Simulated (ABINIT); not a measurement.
# A GW run on SnSe2 (P-3m1) in ABINIT, with inputs changed

What do changed inputs do to GW on SnSe2 (P-3m1)?

Method: PBE and many-body steps on it, plane waves, in ABINIT 10.8.3.

**1. The structure**

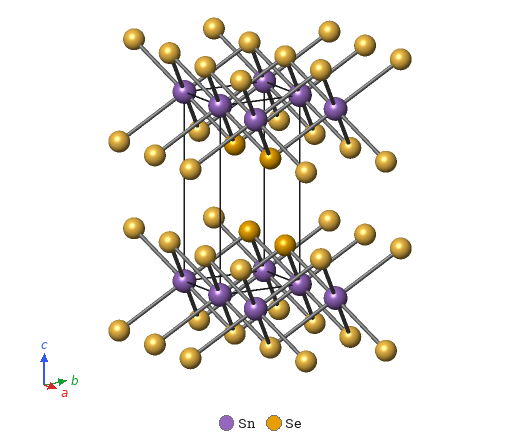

Start, viewed slightly off an axis; tin purple, selenium orange. 2×1×1 cells are drawn. Some periodic images of atoms are drawn too.

The cell and positions come from the Crystallography Open Database and are kept as given unless a step says otherwise.

**2. Screening, 3×3×2 mesh, 253 bands, screening to 190.5 eV**

This step: ABINIT 10.8.3; RPA screening on PBE, plane waves, norm-conserving pseudopotentials.

The RPA dielectric matrix is built and inverted for each q.

File run.abi:

```
acell 3*1.0 Angstrom
rprim 
  3.810999999987 0.000000000003 0.000000000000
  -1.905499999996 3.300422813810 0.000000000000
  0.000000000000 0.000000000000 6.136000000000
ntypat 2
znucl 50 34
natom 3
typat 1 2 2
xred 
  0.000000000000 0.000000000000 0.000000000000
  0.333333333333 0.666666666667 0.249000000000
  0.666666666667 0.333333333333 0.751000000000
pp_dirpath "pseudos"
pseudos "Sn.upf, Se.upf"
ecut 39
ngkpt 3 3 2
nshiftk 1
shiftk 0 0 0
kptopt 1
chksymbreak 0
istwfk *1
occopt 1
irdwfk 1
optdriver 3
nband 253
ecuteps 7
inclvkb 2
awtr 1
symchi 1
indata_prefix "in"
outdata_prefix "out"
tmpdata_prefix "tmp"
```

Command:

```console
$ OMP_NUM_THREADS=1 mpirun -n 8 abinit run.abi > log
```

Output:

```text
.Version 10.8.3 of ABINIT. v10.8.2 released Aug 2026.

 Symmetries : space group P-3 m 1 (#164); Bravais hP (primitive hexag.)
[... echo of the input left out ...]
== DATASET  1 ==================================================================
-   mpi_nproc: 8, omp_nthreads: 1 (-1 if OMP is not activated)

--- !DatasetInfo
iteration_state: {dtset: 1, }
dimensions: {natom: 3, nkpt: 6, mband: 253, nsppol: 1, nspinor: 1, nspden: 1, mpw: 6092, }
cutoff_energies: {ecut:  39.0, pawecutdg:  -1.0, }
electrons: {nelect:   4.60000000E+01, charge:   0.00000000E+00, occopt:   1.00000000E+00, tsmear:   1.00000000E-02, }

 SCREENING: Calculation of the susceptibility and dielectric matrices

 Based on a program developped by R.W. Godby, V. Olevano, G. Onida, and L. Reining.
 Incorporated in ABINIT by V. Olevano, G.-M. Rignanese, and M. Torrent.
.Using double precision arithmetic ; gwpc =  8

[... cell and pseudopotentials left out ...]
--------------------------------------------------------------------------------

 ==== K-mesh for the wavefunctions ====
 Number of points in the irreducible wedge :     6
[... list of points left out ...]
 Together with 12 symmetry operations and time-reversal symmetry
 yields    18 points in the full Brillouin Zone.

 ==== Q-mesh for the screening function ====
 Number of points in the irreducible wedge :     6
[... list of points left out ...]
 Together with 12 symmetry operations and time-reversal symmetry
 yields    18 points in the full Brillouin Zone.

 setmesh: FFT mesh size selected  =    25x   25x   48
          total number of points  =        30000

 vcoul_init : cutoff-mode = AUXILIARY_FUNCTION
 q-points for optical limit:   1
     1)      0.000010    0.000020    0.000030

- screening: taking advantage of time-reversal symmetry
- Maximum band index for partially occupied states nbvw = 23
- Remaining bands to be divided among processors   nbcw = 230
- Number of bands treated by each node ~28

 Number of electrons calculated from density =   46.0000; Expected =   46.0000
 average of density, n =  0.088322
 r_s =    1.3930
 omega_plasma =   28.6675 [eV]

 calculating chi0 at frequencies [eV] :
  1    0.000000E+00    0.000000E+00
  2    0.000000E+00    2.866746E+01

--------------------------------------------------------------------------------
  q-point number  1        q = ( 0.000000, 0.000000, 0.000000) [r.l.u.]
--------------------------------------------------------------------------------
[... chi0 elements left out ...]
 For q-point:  0.000010 0.000020 0.000030
  dielectric constant =  20.2267
  dielectric constant without local fields =  23.0342

  Average fulfillment of the sum rule on Im[epsilon] for q-point    1 :     90.72  [%]
[... wings left out ...]
  q-point number  2        q = ( 0.333333, 0.000000, 0.000000) [r.l.u.]
--------------------------------------------------------------------------------
[... chi0 elements left out ...]
  Average fulfillment of the sum rule on Im[epsilon] for q-point    2 :     97.86  [%]

 [... 4 further q-points ...]
```

Elapsed: 75 s, on 8 MPI ranks of Intel Xeon Platinum 8259CL at 2.50GHz (Skylake/Cascade Lake), shared host; peak memory 2.2 GiB; 9.9 min of CPU time.

Numbers from this step:

* ε∞ with local fields, on this mesh, along the program's q direction: 20.23
* the same without local fields: 23.03
* plasma frequency: 28.67 eV
* plane waves in the screening matrix: 463

Local fields lower ε∞ by 12 %. On a Γ-centred mesh this coarse the value itself is usually too large, while a short band sum pulls it down.

**3. Base**

The self-energy is evaluated for the states that the input lists, and the levels follow from it, in one-shot runs by the linearised quasiparticle equation.

This step: G0W0 on PBE, plane waves, norm-conserving pseudopotentials.

Changes to run.abi since step 2:

```diff
@@ -24,8 +24,15 @@
 irdwfk 1
-optdriver 3
+optdriver 4
 nband 253
+gwcalctyp 0
+ecutsigx 39
+symsigma 1
+nkptgw 1
+kptgw 
+  0.0000000000 0.0000000000 0.0000000000
+bdgw 
+  21 25
 ecuteps 7
-inclvkb 2
-awtr 1
-symchi 1
+irdscr 1
+ppmodel 1
 indata_prefix "in"
```

Output:

```text
.Version 10.8.3 of ABINIT. v10.8.2 released Aug 2026.

 Symmetries : space group P-3 m 1 (#164); Bravais hP (primitive hexag.)
[... echo of the input left out ...]
== DATASET  1 ==================================================================
-   mpi_nproc: 8, omp_nthreads: 1 (-1 if OMP is not activated)

--- !DatasetInfo
iteration_state: {dtset: 1, }
dimensions: {natom: 3, nkpt: 6, mband: 253, nsppol: 1, nspinor: 1, nspden: 1, mpw: 6092, }
cutoff_energies: {ecut:  39.0, pawecutdg:  -1.0, }
electrons: {nelect:   4.60000000E+01, charge:   0.00000000E+00, occopt:   1.00000000E+00, tsmear:   1.00000000E-02, }

 SIGMA: Calculation of the GW corrections

 Based on a program developped by R.W. Godby, V. Olevano, G. Onida, and L. Reining.
 Incorporated in ABINIT by V. Olevano, G.-M. Rignanese, and M. Torrent.
.Using double precision arithmetic ; gwpc =  8

[... cell and pseudopotentials left out ...]
--------------------------------------------------------------------------------

 ==== K-mesh for the wavefunctions ====
 Number of points in the irreducible wedge :     6
[... list of points left out ...]
 Together with 12 symmetry operations and time-reversal symmetry
 yields    18 points in the full Brillouin Zone.

 ==== Q-mesh for screening function ====
 Number of points in the irreducible wedge :     6
[... list of points left out ...]
 Together with 12 symmetry operations and time-reversal symmetry
 yields    18 points in the full Brillouin Zone.

 vcoul_init : cutoff-mode = AUXILIARY_FUNCTION
 q-points for optical limit:   1
     1)      0.000010    0.000020    0.000030
 setmesh: FFT mesh size selected  =    36x   36x   72
          total number of points  =        93312

 Number of electrons calculated from density =   46.0000; Expected =   46.0000
 average of density, n =  0.088322
 r_s =    1.3930
 omega_plasma =   28.6675 [eV]

 === KS Band Gaps ===
  >>>> For spin  1
   Minimum direct gap =   1.0626 [eV], located at k-point      :   0.0000  0.0000  0.0000
   Fundamental gap    =   1.0626 [eV], Top of valence bands at :   0.0000  0.0000  0.0000
                                       Bottom of conduction at :   0.0000  0.0000  0.0000
 SIGMA fundamental parameters:
 PLASMON POLE MODEL  1
 number of plane-waves for SigmaX                 5979
 number of plane-waves for SigmaC and W            463
 number of plane-waves for wavefunctions          5979
 number of bands                                   253
 number of independent spin polarizations            1
 number of spinorial components                      1
 number of k-points in IBZ                           6
 number of q-points in IBZ                           6
 number of symmetry operations                      12
 number of k-points in BZ                           18
 number of q-points in BZ                           18
 number of frequencies for dSigma/dE                 9
 frequency step for dSigma/dE [eV]                0.25
 number of omega for Sigma on real axis              0
 max omega for Sigma on real axis  [eV]           0.00
 zcut for avoiding poles [eV]                     0.10

 EPSILON^-1 parameters (SCR file):
 dimension of the eps^-1 matrix on file            463
 dimension of the eps^-1 matrix used               463
 number of plane-waves for wavefunctions          5979
 number of bands                                   253
 number of q-points in IBZ                           6
 number of frequencies                               2
 number of real frequencies                          1
 number of imag frequencies                          1

 matrix elements of self-energy operator (all in [eV])

 Perturbative Calculation

--- !SelfEnergy_ee
iteration_state: {dtset: 1, }
kpoint     : [   0.000,    0.000,    0.000, ]
spin       : 1
KS_gap     :    1.063
QP_gap     :    1.881
Delta_QP_KS:    0.818
data: !SigmaeeData |
     Band     E0 <VxcDFT>   SigX SigC(E0)      Z dSigC/dE  Sig(E)    E-E0       E
       21   3.393 -13.952 -17.164   1.989   0.784  -0.275 -14.911  -0.959   2.434
       22   3.393 -13.952 -17.164   1.989   0.784  -0.275 -14.911  -0.959   2.434
       23   3.798 -14.046 -17.403   1.910   0.787  -0.271 -15.185  -1.138   2.660
       24   4.861 -13.167 -10.116  -3.450   0.803  -0.245 -13.487  -0.320   4.541
       25   6.747 -11.004  -7.092  -4.135   0.809  -0.237 -11.184  -0.181   6.566

== END DATASET(S) ==============================================================
================================================================================

 -outvars: echo values of variables after computation  --------
           etotal      0.0000000000E+00
            nband         253
             nkpt           6
          spgroup         164
 [... the other variables as echoed above ...]

 Calculation completed.
```

It took 16 s on 8 MPI ranks; peak memory 2.2 GiB; 2.1 min of CPU time.

This step gave:

* G0W0 gap on the points computed: 1.881 eV
* starting gap on the mesh: 1.063 eV
* k of the valence top: 0, 0, 0
* k of the conduction bottom: 0, 0, 0
* Z at the valence top: 0.787
* Z at the conduction bottom: 0.803
* least direct G0W0 gap on the computed points: 1.881 eV

The gap on the mesh goes from 1.06 eV to 1.88 eV, a correction of +0.82 eV.

**4. Coulomb singularity**

Changes to run.abi since step 3:

```diff
@@ -37,2 +37,3 @@
 ppmodel 1
+gw_icutcoul 0
 indata_prefix "in"
```

Output:

```text
.Version 10.8.3 of ABINIT. v10.8.2 released Aug 2026.

 Symmetries : space group P-3 m 1 (#164); Bravais hP (primitive hexag.)
[... echo of the input left out ...]
== DATASET  1 ==================================================================
-   mpi_nproc: 8, omp_nthreads: 1 (-1 if OMP is not activated)

--- !DatasetInfo
iteration_state: {dtset: 1, }
dimensions: {natom: 3, nkpt: 6, mband: 253, nsppol: 1, nspinor: 1, nspden: 1, mpw: 6092, }
cutoff_energies: {ecut:  39.0, pawecutdg:  -1.0, }
electrons: {nelect:   4.60000000E+01, charge:   0.00000000E+00, occopt:   1.00000000E+00, tsmear:   1.00000000E-02, }

 SIGMA: Calculation of the GW corrections

 Based on a program developped by R.W. Godby, V. Olevano, G. Onida, and L. Reining.
 Incorporated in ABINIT by V. Olevano, G.-M. Rignanese, and M. Torrent.
.Using double precision arithmetic ; gwpc =  8

[... cell and pseudopotentials left out ...]
--------------------------------------------------------------------------------

 ==== K-mesh for the wavefunctions ====
 Number of points in the irreducible wedge :     6
[... list of points left out ...]
 Together with 12 symmetry operations and time-reversal symmetry
 yields    18 points in the full Brillouin Zone.

 ==== Q-mesh for screening function ====
 Number of points in the irreducible wedge :     6
[... list of points left out ...]
 Together with 12 symmetry operations and time-reversal symmetry
 yields    18 points in the full Brillouin Zone.

 === Spherical cutoff ===

  Cutoff radius .........    13.0805 [Bohr]
  Volume of the sphere ..    9374.82 [Bohr^3]
 q-points for optical limit:   1
     1)      0.000010    0.000020    0.000030
 setmesh: FFT mesh size selected  =    36x   36x   72
          total number of points  =        93312

[...]
number of q-points in IBZ                           6
 number of symmetry operations                      12
 number of k-points in BZ                           18
 number of q-points in BZ                           18
 number of frequencies for dSigma/dE                 9
 frequency step for dSigma/dE [eV]                0.25
 number of omega for Sigma on real axis              0
 max omega for Sigma on real axis  [eV]           0.00
 zcut for avoiding poles [eV]                     0.10

 EPSILON^-1 parameters (SCR file):
 dimension of the eps^-1 matrix on file            463
 dimension of the eps^-1 matrix used               463
 number of plane-waves for wavefunctions          5979
 number of bands                                   253
 number of q-points in IBZ                           6
 number of frequencies                               2
 number of real frequencies                          1
 number of imag frequencies                          1

 matrix elements of self-energy operator (all in [eV])

 Perturbative Calculation

--- !SelfEnergy_ee
iteration_state: {dtset: 1, }
kpoint     : [   0.000,    0.000,    0.000, ]
spin       : 1
KS_gap     :    1.063
QP_gap     :    1.923
Delta_QP_KS:    0.860
data: !SigmaeeData |
     Band     E0 <VxcDFT>   SigX SigC(E0)      Z dSigC/dE  Sig(E)    E-E0       E
       21   3.393 -13.952 -17.556   2.164   0.785  -0.274 -15.083  -1.131   2.262
       22   3.393 -13.952 -17.556   2.164   0.785  -0.274 -15.083  -1.131   2.262
       23   3.798 -14.046 -17.522   1.852   0.789  -0.267 -15.328  -1.281   2.517
       24   4.861 -13.167 -10.159  -3.533   0.802  -0.247 -13.588  -0.421   4.440
       25   6.747 -11.004  -7.063  -4.303   0.805  -0.242 -11.295  -0.292   6.455

== END DATASET(S) ==============================================================
================================================================================

 -outvars: echo values of variables after computation  --------
           etotal      0.0000000000E+00
            nband         253
             nkpt           6
          spgroup         164
 [... the other variables as echoed above ...]

 Calculation completed.
```

It took 16 s on 8 MPI ranks; peak memory 2.2 GiB; 2.1 min of CPU time.

This step gave:

| Property | Result |
| --- | --- |
| G0W0 gap on the points computed | 1.923 eV |
| starting gap on the mesh | 1.063 eV |
| k of the valence top | 0, 0, 0 |
| k of the conduction bottom | 0, 0, 0 |
| Z at the valence top | 0.789 |
| Z at the conduction bottom | 0.802 |
| least direct G0W0 gap on the computed points | 1.923 eV |

Against G0W0 in ABINIT (3×3×2 mesh, 253 bands, screening to 190.5 eV, Godby-Needs plasmon pole), the gap moves by +0.042 eV.

**5. The runs together**

Times are wall times on 8 MPI ranks of Intel Xeon Platinum 8259CL at 2.50GHz (Skylake/Cascade Lake), shared host, good to a factor of about two. A run's time includes the screening step that it read.

```
                run   mesh  bands  screening cutoff (eV)  DFT gap (eV)  gap on the mesh (eV)  direct (eV)  ε∞ used  time
               base  3×3×2    253                  190.5         1.063                 1.881        1.881    20.23  91 s
Coulomb singularity  3×3×2    253                  190.5         1.063                 1.923        1.923    20.23  91 s
```

**6. Results**

| Item | Value |
| --- | --- |
| base | 1.881 eV |
| Coulomb singularity | 1.923 eV |
| known limits | not at the basis limit; exchange with frozen shells missing; no spin-orbit coupling; coarse k mesh |

What this shows: Coulomb singularity: +0.042 eV against base (keys changed: gw_icutcoul). Bands and cutoff are finite, so the gap is not at the basis limit. The miss can reach some tenths of an eV and take either sign; the mesh is an error of its own. In the G0W0 runs levels were corrected at 1 k point alone, so a gap called «on the mesh» is the least over those, and an edge elsewhere would be missed. The 3×3×2 mesh is coarse for this cell, which bears on the long-range parts of exchange and screening. The norm-conserving file of at least one element keeps a d shell over frozen s and p shells of the same row. Exchange with those shells is missing from the self-energy, an error of 0.3 to 0.9 eV in cases checked, whose sign depends on which edge lies on those atoms. The many-body steps are scalar-relativistic: spin-orbit coupling is not in them.

[Paths, hosts, dates, memory and timing lines, banners, echoed tables and standing remarks are left out of the program output.]

[Logs are printed without paths, hosts, clocks, repeated set-up lines and the standing remarks that a program may print on its own settings, such as how far it seeks lower states.]

[Runs of the session that timed out or met a known fault of the program may be left out.]

[Hosts, paths, dates, database ids (printed as entryN), source tags and the programs' standing remarks are cut or masked in the printed files.]

[G0W0 gaps are taken among the corrected bands and points alone; a level outside them can change the order at an edge.]

[Where the unnamed code stands beside ABINIT at settings called matched, ABINIT's density can come from a denser mesh and the files from another edition; pairs whose starting gaps differed by over 0.03 eV were left out, so agreement reads better than it is.]
